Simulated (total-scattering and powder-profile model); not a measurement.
# Cs₂InAgCl₆ on a powder diffractometer, simulated

Cs₂InAgCl₆ (space group Fm3̄m, No. 225), a = 10.469 Å. The scan is simulated, not measured: kinematic lines for Cu Kα₁ radiation, an instrument's peak width, crystallites of 40 nm, a background and counting noise; each point is the mean of eight steps.

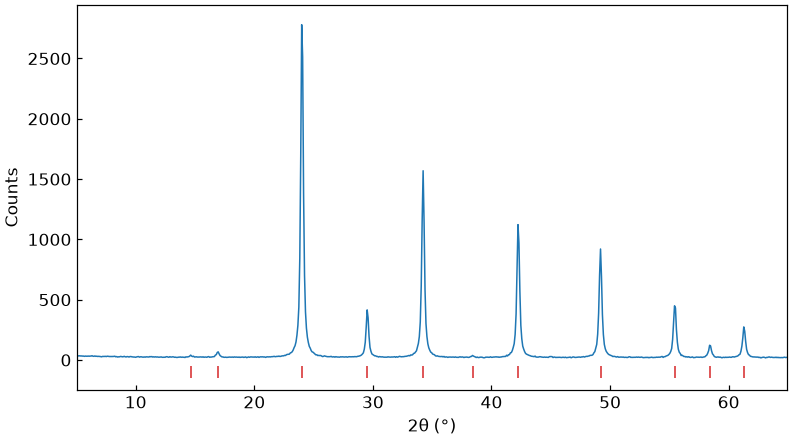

The ticks mark the lines that reach 0.4 % of the strongest; all eight that reach 3 % of the strongest form maxima of their own. The highest peak, at 24.02°, is (220) with d = 3.701 Å.
